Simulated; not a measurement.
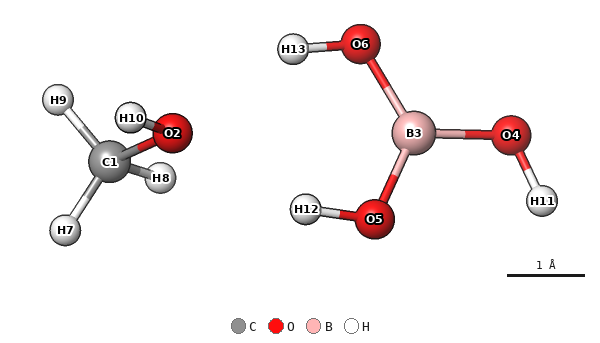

*The structure as given in the input (ball-and-stick view, seen on its broad side; atoms are numbered from 1 in the order of the input). Sticks are drawn by distance; a stretched bond gets none, so the picture shows separate pieces.*

**Run report: CH$_{7}$BO$_{4}$, molecular dynamics (part 1 of 2)**

CH$_{7}$BO$_{4}$, computed with RKS revPBE-d4/6-31G*.

The geometry comes from this level: PBE0-D4/def2-TZVP. Figures and captions count atoms from 1; the log counts them from 0 in places.

**The program's output**
```
Functional definition: revPBE
  name "revPBE"
  cite "Zhang & Yang, Phys. Rev. Lett. 80, 890 (1998) doi:10.1103/PhysRevLett.80.890"
  cite "Perdew, Burke & Ernzerhof, Phys. Rev. Lett. 77, 3865 (1996) doi:10.1103/PhysRevLett.77.3865"
  parameter kappa = 1.245
  parameter beta = 0.06672455060314922
  exchange = pbe_x(kappa = kappa, mu = beta*pi^2/3)
  correlation = pbe_c(beta = beta)
1172 factors; their error is unknown
mean field evaluation 1: about -10001.6864 eV, gradient 9.0e1 eV
mean field evaluation 2: about -9979.9801 eV, gradient 1.4e2 eV
mean field evaluation 4: about -10015.5201 eV, gradient 5.8e0 eV
mean field evaluation 8: about -10015.5839 eV, gradient 1.5e-1 eV
mean field evaluation 16: about -10015.5204 eV, gradient 3.0e-4 eV
mean field -10015.52038543 eV, -368.0635854012 hartree, gradient 2.2e-5 eV, S^2 0.000000; 0 other end points of the search recorded, 0 dependent functions left out
the calculation of the forces begins
reference -10015.52041783 eV, -368.0635865915 hartree; 25, 25 occupied and 79, 79 virtual orbitals, 1172 factors
md step     0: t =     0.00 fs  T =   500.0 K  F+E_penalty+E_count = -10016.16531048 eV  E_kin = 0.710930 eV  conserved = -10015.45438048 eV  (29 SCF iters)
these checks for a lower state are left out or cut short: starts, cluster_reference, orbital_swaps, neighbouring_geometries, increment
1172 factors; their error is unknown
mean field -10015.38391749 eV, -368.0585702968 hartree, gradient 2.4e-5 eV, S^2 0.000000; 0 other end points of the search recorded, 0 dependent functions left out
[... from here on the field's lines of each further geometry are left out, up to the last ...]
md step     1: t =     2.00 fs  T =   439.3 K  F+E_penalty+E_count = -10016.02906674 eV  E_kin = 0.624629 eV  conserved = -10015.40444540 eV  (29 SCF iters, 7 dispersion substeps)
md step     2: t =     4.00 fs  T =   375.5 K  F+E_penalty+E_count = -10015.94129914 eV  E_kin = 0.533950 eV  conserved = -10015.40741910 eV  (29 SCF iters, 7 dispersion substeps)
md step     3: t =     6.00 fs  T =   312.7 K  F+E_penalty+E_count = -10015.87340818 eV  E_kin = 0.444581 eV  conserved = -10015.42904541 eV  (30 SCF iters, 7 dispersion substeps)
md step     4: t =     8.00 fs  T =   271.8 K  F+E_penalty+E_count = -10015.79200145 eV  E_kin = 0.386403 eV  conserved = -10015.40606515 eV  (30 SCF iters, 7 dispersion substeps)
md step     5: t =    10.00 fs  T =   315.6 K  F+E_penalty+E_count = -10015.86306669 eV  E_kin = 0.448701 eV  conserved = -10015.41523339 eV  (30 SCF iters, 7 dispersion substeps)
md step     6: t =    12.00 fs  T =   298.7 K  F+E_penalty+E_count = -10015.81375215 eV  E_kin = 0.424723 eV  conserved = -10015.39044780 eV  (30 SCF iters, 7 dispersion substeps)
md step     7: t =    14.00 fs  T =   336.3 K  F+E_penalty+E_count = -10015.92122218 eV  E_kin = 0.478156 eV  conserved = -10015.44519968 eV  (30 SCF iters, 7 dispersion substeps)
md step     8: t =    16.00 fs  T =   262.4 K  F+E_penalty+E_count = -10015.71969838 eV  E_kin = 0.373065 eV  conserved = -10015.34955798 eV  (30 SCF iters, 7 dispersion substeps)
md step     9: t =    18.00 fs  T =   287.1 K  F+E_penalty+E_count = -10015.79897450 eV  E_kin = 0.408284 eV  conserved = -10015.39448909 eV  (29 SCF iters, 7 dispersion substeps)
md step    10: t =    20.00 fs  T =   247.8 K  F+E_penalty+E_count = -10015.70341152 eV  E_kin = 0.352402 eV  conserved = -10015.35579295 eV  (29 SCF iters, 7 dispersion substeps)
md step    11: t =    22.00 fs  T =   371.2 K  F+E_penalty+E_count = -10015.93618916 eV  E_kin = 0.527859 eV  conserved = -10015.41443138 eV  (30 SCF iters, 7 dispersion substeps)
md step    12: t =    24.00 fs  T =   359.5 K  F+E_penalty+E_count = -10015.82456105 eV  E_kin = 0.511179 eV  conserved = -10015.32115762 eV  (30 SCF iters, 7 dispersion substeps)
md step    13: t =    26.00 fs  T =   426.2 K  F+E_penalty+E_count = -10016.01265895 eV  E_kin = 0.605995 eV  conserved = -10015.41636809 eV  (29 SCF iters, 7 dispersion substeps)
md step    14: t =    28.00 fs  T =   308.2 K  F+E_penalty+E_count = -10015.78188429 eV  E_kin = 0.438263 eV  conserved = -10015.35521173 eV  (29 SCF iters, 7 dispersion substeps)
md step    15: t =    30.00 fs  T =   339.3 K  F+E_penalty+E_count = -10015.86168110 eV  E_kin = 0.482496 eV  conserved = -10015.39258012 eV  (29 SCF iters, 7 dispersion substeps)
md step    16: t =    32.00 fs  T =   293.2 K  F+E_penalty+E_count = -10015.76346372 eV  E_kin = 0.416893 eV  conserved = -10015.36185765 eV  (30 SCF iters, 7 dispersion substeps)
md step    17: t =    34.00 fs  T =   337.4 K  F+E_penalty+E_count = -10015.89947259 eV  E_kin = 0.479695 eV  conserved = -10015.43710720 eV  (28 SCF iters, 7 dispersion substeps)
md step    18: t =    36.00 fs  T =   290.6 K  F+E_penalty+E_count = -10015.78702692 eV  E_kin = 0.413234 eV  conserved = -10015.39328807 eV  (29 SCF iters, 7 dispersion substeps)
md step    19: t =    38.00 fs  T =   261.1 K  F+E_penalty+E_count = -10015.74354818 eV  E_kin = 0.371247 eV  conserved = -10015.39384272 eV  (29 SCF iters, 7 dispersion substeps)
the calculation of the forces begins
reference -10015.10085933 eV, -368.0481681013 hartree; 25, 25 occupied and 79, 79 virtual orbitals, 1172 factors
1172 factors; their error is unknown
mean field evaluation 192: about -10015.1008 eV, gradient 4.7e-2 eV
mean field -10015.10082726 eV, -368.0481669227 hartree, gradient 1.1e-5 eV, S^2 0.000000; 1 other end points of the search recorded, 0 dependent functions left out
the calculation of the forces begins
reference -10015.10085933 eV, -368.0481681013 hartree; 25, 25 occupied and 79, 79 virtual orbitals, 1172 factors
md step    20: t =    40.00 fs  T =   251.1 K  F+E_penalty+E_count = -10015.74534830 eV  E_kin = 0.357006 eV  conserved = -10015.41193396 eV  (29 SCF iters, 7 dispersion substeps)
```

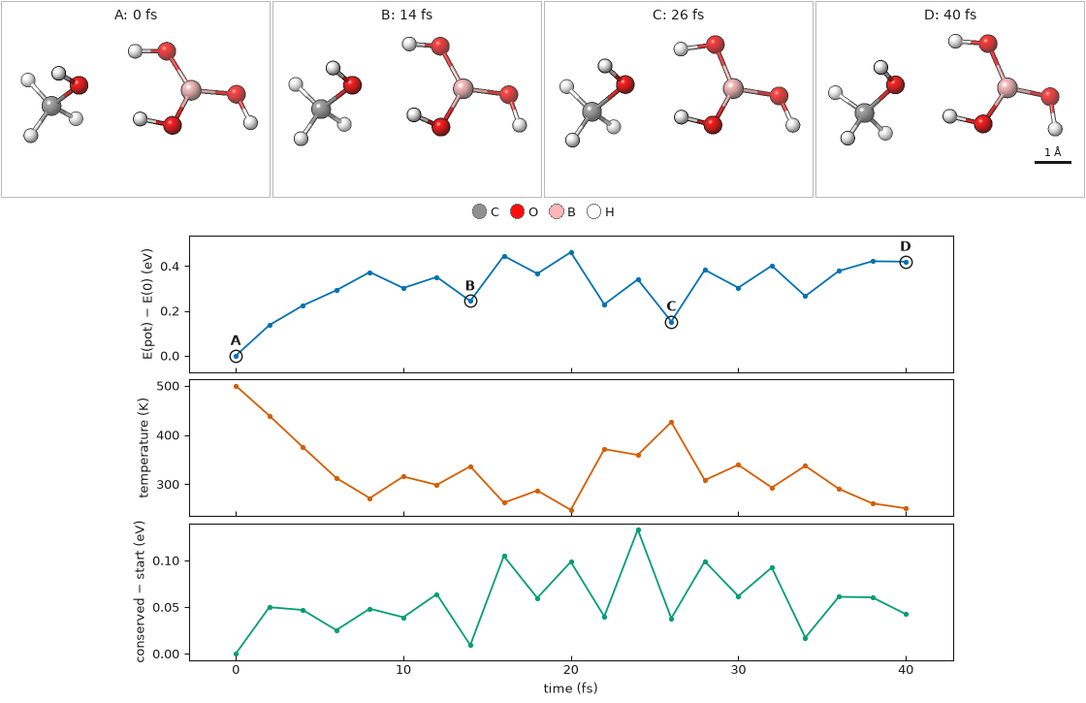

*Frames of the molecular dynamics (ball-and-stick, seen at a tilt) above the curves, on which the letters mark them.*

The trajectory kept here has 21 frames over 40 fs. The temperature starts at 500 K, ranges from 248 to 500 K and averages 317 K over the second half. The potential energy ends 0.420 eV above its first value. The conserved quantity stays within 0.13 eV. After an unweighted best fit of the last frame on the first, the root-mean-square displacement is 0.29 Å, and O6 has moved furthest (0.55 Å).

```
Total energy: -10015.74538037 eV, -368.0718538126 hartree
Atom 0 at     1.536463    -1.261232     0.949526 Å, force     0.654836    -1.363663     1.009512 eV/Å
Atom 1 at     1.159297     0.053239     0.745081 Å, force    -2.351952     0.458521    -0.743478 eV/Å
Atom 2 at    -1.531988     0.806480    -0.887113 Å, force     3.537409    -0.129237     1.401071 eV/Å
Atom 3 at    -2.660938     0.793785    -1.571123 Å, force    -2.044511     0.016552    -1.565585 eV/Å
Atom 4 at    -0.353025     0.336698    -1.516706 Å, force    -0.850078    -0.286757    -0.311089 eV/Å
Atom 5 at    -1.492377     1.340437     0.382506 Å, force    -2.479855     0.997030    -0.688501 eV/Å
Atom 6 at     2.467005    -1.472320     0.435082 Å, force     0.777152    -0.328096    -0.358229 eV/Å
Atom 7 at     0.767915    -1.891285     0.486522 Å, force    -0.217441    -0.123618     0.186204 eV/Å
Atom 8 at     1.692261    -1.526679     2.038670 Å, force    -0.355588     0.093693    -0.603479 eV/Å
Atom 9 at     1.785046     0.673188     1.065022 Å, force     1.602458     1.181061     0.721269 eV/Å
Atom 10 at    -2.374600     0.438161    -2.435898 Å, force    -0.411986     0.000956    -0.231565 eV/Å
Atom 11 at     0.345752     0.178486    -0.855409 Å, force     0.231261     0.330801     0.179210 eV/Å
Atom 12 at    -0.834244     1.030770     0.964816 Å, force     1.908294    -0.847243     1.004659 eV/Å
Dipole moment:     0.987308    -0.417088     0.410751 e Å
```

**Trajectory as extended XYZ (Å, eV, eV/Å), 16 of the 21 frames kept, from step=0 to step=20**
```
13
Properties=species:S:1:pos:R:3:forces:R:3 step=0 time_fs=0.0 energy=-10016.16531 temperature=500.0
C     1.3483   -1.1889    1.1378    0.0719  -0.1488   0.0890
O     1.3188    0.1510    0.6641   -0.8787   0.2908  -0.5592
B    -1.4852    0.7706   -0.9125    0.2864  -0.0605  -0.0027
O    -2.6930    0.8990   -1.5351   -0.9696   0.2882   0.4401
O    -0.3917    0.3885   -1.6542    0.0783  -0.2314  -0.9991
O    -1.4409    1.0248    0.4290   -0.7875   0.2726   0.6674
H     2.1890   -1.7447    0.7128    0.3262  -0.2706  -0.1363
H     0.4191   -1.6569    0.8152   -0.3361  -0.1093  -0.1353
H     1.3994   -1.2256    2.2296    0.0274  -0.0744   0.4369
H     2.1208    0.6042    0.9337    0.7249   0.3482   0.2657
H    -2.6203    0.6995   -2.4703    0.1708  -0.1786  -0.7252
H     0.4063    0.3265   -1.1160    0.5803  -0.0268   0.4670
H    -0.5501    0.9170    0.7806    0.7054  -0.0992   0.1916
13
Properties=species:S:1:pos:R:3:forces:R:3 step=1 time_fs=2.0 energy=-10016.02907 temperature=439.3
C     1.3588   -1.1816    1.1345    0.5962  -1.6438  -1.1952
O     1.3050    0.1351    0.6628    1.0603   2.1646   0.2439
B    -1.4644    0.7799   -0.9058   -1.1158  -0.0616  -0.5673
O    -2.7072    0.8947   -1.5394    0.2231   0.0783   0.5200
O    -0.3837    0.3750   -1.6558    1.1218  -0.0022   0.0428
O    -1.4567    1.0412    0.4342    2.2905   0.0884   1.6241
H     2.2360   -1.7207    0.6602   -0.5900   0.1258   0.4470
H     0.4332   -1.6747    0.8099   -0.0882  -0.0265  -0.1362
H     1.4103   -1.2695    2.2048    0.1637   0.0831   1.0950
H     2.1404    0.6123    0.9785   -1.2002  -0.5826  -0.4830
H    -2.5846    0.6892   -2.4758    0.0460  -0.1048  -0.4417
H     0.4297    0.4115   -1.0856   -0.3781  -0.1976  -0.3943
H    -0.4796    0.9583    0.7916   -2.1294   0.0789  -0.7549
13
Properties=species:S:1:pos:R:3:forces:R:3 step=3 time_fs=6.0 energy=-10015.87341 temperature=312.7
C     1.3849   -1.1855    1.1180   -0.2003  -2.3132   0.3913
O     1.2848    0.1199    0.6624   -0.9950   1.3808  -0.2797
B    -1.4385    0.7977   -0.8994   -2.7621  -0.2583  -0.9085
O    -2.7314    0.8858   -1.5463    1.9978  -0.3023  -0.1535
O    -0.3589    0.3490   -1.6569    0.2292   0.6858   0.6470
O    -1.4719    1.0749    0.4549   -1.0179   0.2304  -0.8814
H     2.2557   -1.6595    0.6141   -0.0967  -0.3352   0.3441
H     0.4636   -1.7086    0.7875    0.2415   0.0639   0.0266
H     1.4505   -1.3393    2.2449    0.0675   0.4706  -0.8099
H     2.0480    0.5704    1.0108    0.9778   0.9370   0.2993
H    -2.5192    0.6669   -2.4930   -0.3895   0.1554   0.5920
H     0.4212    0.5475   -1.0864    0.2160  -0.5243  -0.3324
H    -0.5722    1.0455    0.7410    1.7317  -0.1907   1.0651
13
Properties=species:S:1:pos:R:3:forces:R:3 step=4 time_fs=8.0 energy=-10015.79200 temperature=271.8
C     1.3981   -1.1989    1.1100   -0.7409  -1.2987   0.9014
O     1.2734    0.1187    0.6619   -1.0495   1.0149  -0.2403
B    -1.4392    0.8054   -0.9010   -2.5871  -0.3983  -0.6123
O    -2.7371    0.8803   -1.5507    2.0624  -0.0426   1.0757
O    -0.3443    0.3381   -1.6550   -1.1944   0.6915   0.2460
O    -1.4792    1.0925    0.4644   -1.4713   0.1552  -1.5806
H     2.2473   -1.6400    0.6166    0.8357  -0.7820  -0.2024
H     0.4925   -1.7211    0.7767   -0.0978  -0.1409  -0.0286
H     1.4761   -1.3503    2.2367   -0.0096   0.4384  -0.8257
H     2.0194    0.5785    1.0284    1.0764   1.0001   0.3829
H    -2.5063    0.6650   -2.4650   -0.2262  -0.1284  -0.6772
H     0.4122    0.5860   -1.1153    1.1716  -0.2946   0.3461
H    -0.5875    1.0812    0.7491    2.2307  -0.2144   1.2150
13
Properties=species:S:1:pos:R:3:forces:R:3 step=5 time_fs=10.0 energy=-10015.86307 temperature=315.6
C     1.4088   -1.2165    1.1049   -0.2599  -0.5186  -0.0635
O     1.2596    0.1200    0.6609    0.9714   1.8030   0.7842
B    -1.4492    0.8117   -0.9048   -1.6117  -0.5027  -0.1269
O    -2.7378    0.8747   -1.5524    1.9106  -0.0035   1.0766
O    -0.3326    0.3290   -1.6525   -0.9217   1.0632   0.7718
O    -1.4901    1.1104    0.4700    2.2301   0.1285  -0.4772
H     2.2709   -1.6505    0.6114    0.6209  -0.5537  -0.1769
H     0.5178   -1.7390    0.7647   -0.3681  -0.2750  -0.0909
H     1.5014   -1.3446    2.1970   -0.0291   0.2317   0.1301
H     2.0320    0.6250    1.0606   -0.8884  -0.4031  -0.5605
H    -2.5020    0.6581   -2.4629   -0.2127  -0.1633  -0.7971
H     0.4480    0.6132   -1.1309    0.2598  -0.5042  -0.0630
H    -0.5174    1.1086    0.8036   -1.7012  -0.3023  -0.4068
```

Timing: the run behind this (13 atoms in its input) took 21 s of wall time on 4 threads of Arm Neoverse V2. The command was `dft run in.yaml --threads 4 --pin off --events-out ev --progress --plain --max-ram 11315MiB`. The host was shared with other jobs. The program was a development build.
